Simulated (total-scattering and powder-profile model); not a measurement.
# Pair distribution function of SrRu₄Sb₁₂

SrRu₄Sb₁₂, cubic, space group Im3̄ (No. 204); a = 9.355 Å (computed by DFT). The reduced pair distribution function G(r) below was computed from this structure for X-rays, with data up to Q = 22 Å⁻¹.

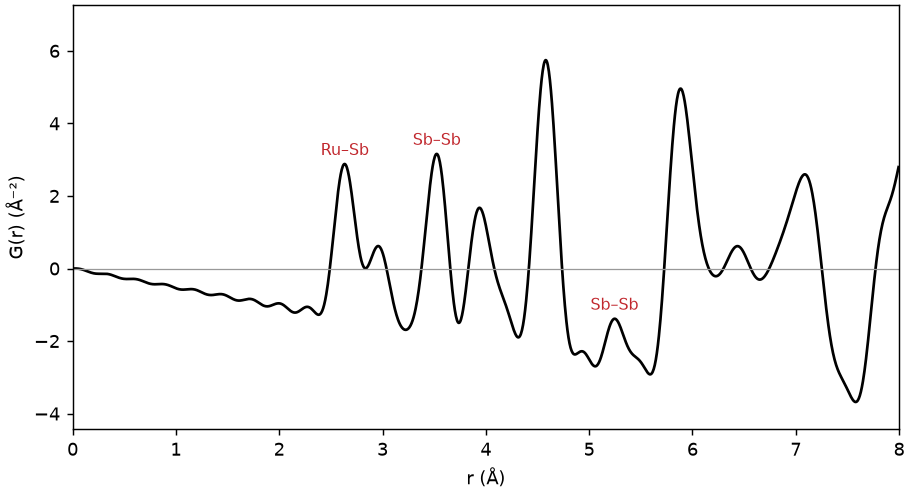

Ru–Sb pairs make the first peak, at 2.63 Å. In the structure Ru has six Sb neighbours at 2.64 Å. Sb–Sb pairs at 2.93 to 2.97 Å lie under the same peak or beside it. Next come Sb–Sb pairs at 3.51 Å and Sr–Sb pairs at 3.54 Å. Below the first distance there are no pairs, so G(r) falls along −4πρ₀r, here with ρ₀ = 0.042 atoms/Å³; the ripples on that line and between the peaks come from the cut at Q = 22 Å⁻¹.
